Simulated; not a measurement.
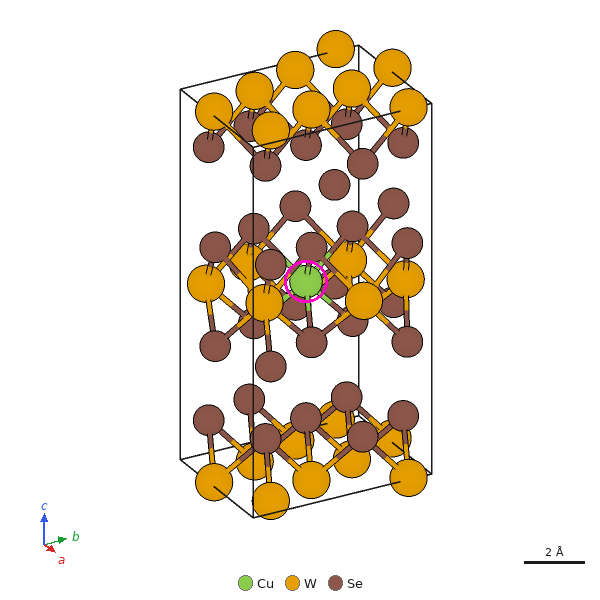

The crystal in a ball-and-stick representation, seen from a general direction. The supercell is outlined; an atom on or near a face, edge or corner is repeated at each equivalent position. The host is WSe₂, in a cell of 42 sites, and the cell carries a charge of +1. A ring marks the defect's site.

Question: Identify the point defect.

Answer: Copper on a tungsten site (a substitutional impurity). It is bonded to six Se in a trigonal prismatic arrangement at about 2.5 Å. Not all metal-metal contacts are counted.

The calculation used an electronic-structure code, DFT PBE+D3(BJ), scalar-relativistic, plane waves, PAW, with cutoff 420 eV, a 2×2×2 k-point mesh, Gaussian smearing of 0.01 eV, collinear spins.

Question: Is there a net moment in the defective cell?

Answer: Yes, 4.0 μB in the cell.

The atoms were relaxed in the host's cell with DFT PBE+D3(BJ), scalar-relativistic, plane waves, PAW.

Timing: the PBE+D3(BJ) relaxation behind this (42 atoms in its input) took 2 min on 4 threads of Intel Xeon 6975P-C (Granite Rapids), with a peak memory of 5.9 GiB. The machine was shared with other jobs. The program was a development build.
